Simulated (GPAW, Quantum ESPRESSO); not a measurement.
Consider LiAg (Pm-3m).

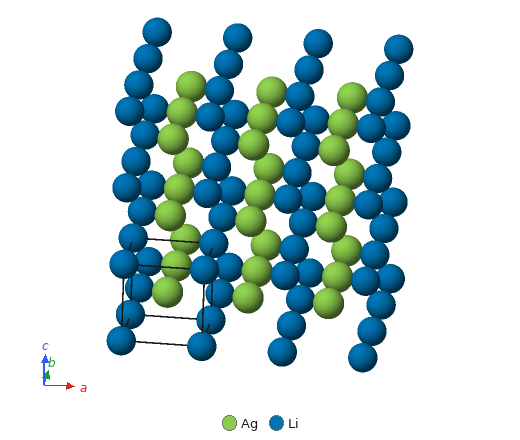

The structure (silver green, lithium blue). 3×3×3 cells are drawn. Some periodic images of atoms are drawn too.

```xyz
2
Lattice="3.1680 0.0000 0.0000 0.0000 3.1680 0.0000 0.0000 0.0000 3.1680" Properties=species:S:1:pos:R:3 pbc="T T T"
Ag    1.5840    1.5840    1.5840
Li    0.0000    0.0000    0.0000
```

Absorber: atom 1, with 8 Li at 2.74 Å and 6 Ag at 3.17 Å (cube and octahedron, as in bcc, site symmetry m-3m). Method: GPAW, LDA, excited-electron core hole (neutral cell), 8-atom cell with 5.5 Å between holes, 7×7×7 k points, dipole transitions, Gaussian full width 2.4 eV up to 4 eV, rising linearly to 3.5 eV at 25 eV.

What does the Ag L₃ edge look like?

Main maxima up to 30 eV above the zero (height): 6.8 eV (1.66), 14.0 eV (1.07) and 21.0 eV (1.47). At an L edge the dipole rule selects empty d and s states; the absorber's d shell is nominally full, so the onset shows only d character mixed into the empty bands. 

The Ag L₃ spectrum (energy from the lowest empty level; intensity scaled to a mean of 1 over the first 20 eV):

| E (eV) | intensity |
| --- | --- |
| -2.0 | 0.02 |
| -0.5 | 0.18 |
| 1.0 | 0.45 |
| 2.5 | 0.53 |
| 4.0 | 0.73 |
| 5.5 | 1.30 |
| 7.0 | 1.64 |
| 8.5 | 1.18 |
| 10.0 | 1.02 |
| 11.5 | 0.97 |
| 13.0 | 1.02 |
| 14.5 | 1.05 |
| 16.0 | 0.90 |
| 17.5 | 0.96 |
| 19.0 | 1.29 |
| 20.5 | 1.46 |
| 22.0 | 1.46 |
| 23.5 | 1.43 |
| 25.0 | 1.41 |
| 26.5 | 1.36 |
| 28.0 | 1.36 |
| 29.5 | 1.42 |
| 31.0 | 1.43 |

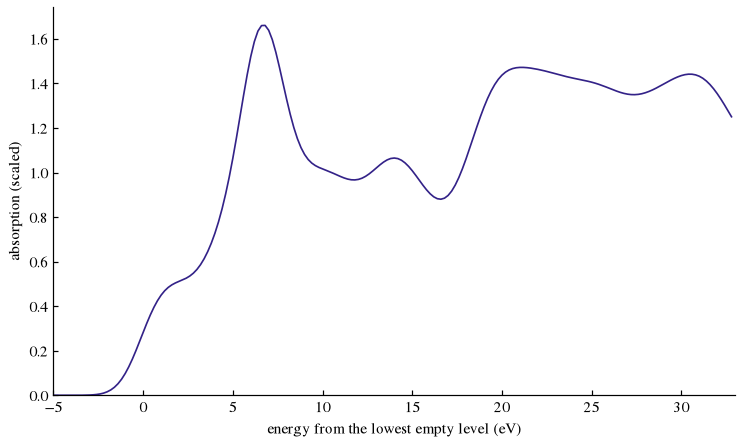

The Ag L₃ edge.

Only the L₃ part is meant: spin–orbit coupling of the core level isn't computed and the L₂ copy isn't added. The script folds with a Gaussian, whereas the core hole's own line is a Lorentzian, so the onset is too steep and the first peak too high. The holes are only 5.5 Å apart, so the shape is probably not converged with cell size; no larger cell was run here. Lifetime broadening is put in by hand, and intensities beyond about 20 eV depend on it and on the partial waves. The structure is a published determination, not relaxed.

Run times and hardware (GPAW, LDA, LiAg, cutoff 500 eV), all on 4 MPI ranks of Arm Neoverse V2, shared host:

| run | atoms | k-mesh | spectrum's k-mesh | empty bands | core hole | wall time |
| --- | --- | --- | --- | --- | --- | --- |
| SCF | 2 | 8×8×8 | – | – | – | 5 s |
| core-level spectrum | 8 | 6×6×6 | 7×7×7 | 79 | XCH | 78 s |

[Banner, clock and machine lines of the logs are left out without a mark of their own.]

[Logs are printed without paths, hosts, clocks, repeated set-up lines and the standing remarks that a program may print on its own settings, such as how far it seeks lower states.]

[Hosts, paths, dates, database ids (printed as entryN), source tags and the programs' standing remarks are cut or masked in the printed files.]

[Lists of maxima count a maximum above −3 eV only where it reaches 4 % of the highest in the window and stands out from its surroundings by 2 % of it (1.5 % where it reaches 55 %); shoulders and weaker maxima are passed over, and of the rest the first, up to two pre-edge ones and the few strongest are named.]

[This study's Quantum ESPRESSO runs used version 7.5.]
